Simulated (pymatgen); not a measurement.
# Site occupancy in a powder pattern: Gd for Sm in SmBi

SmBi in the cubic space group Fm3̄m, with a = 6.362 Å. Kinematic patterns for neutrons of 1.622 Å, with 30 % of the Sm atoms replaced at random by Gd. Each pattern is scaled to its strongest line.

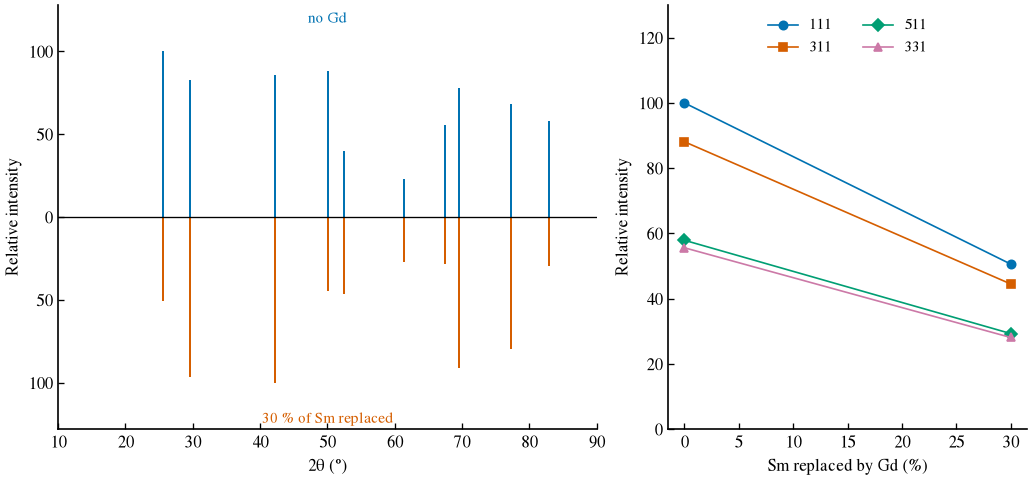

(111) at 25.51° changes most, from 100 % of the strongest line to 51 %. The cell was kept fixed, so the lines stay where they are; in a real solid solution the lattice constants would change too and shift them.

Unless a measurement is named, the values are calculated.

What the underlying runs cost (pymatgen, neutron powder pattern, SmBi): 2 runs, 1.4 to 1.5 s each, on 1 thread of Arm Neoverse V1, shared host.
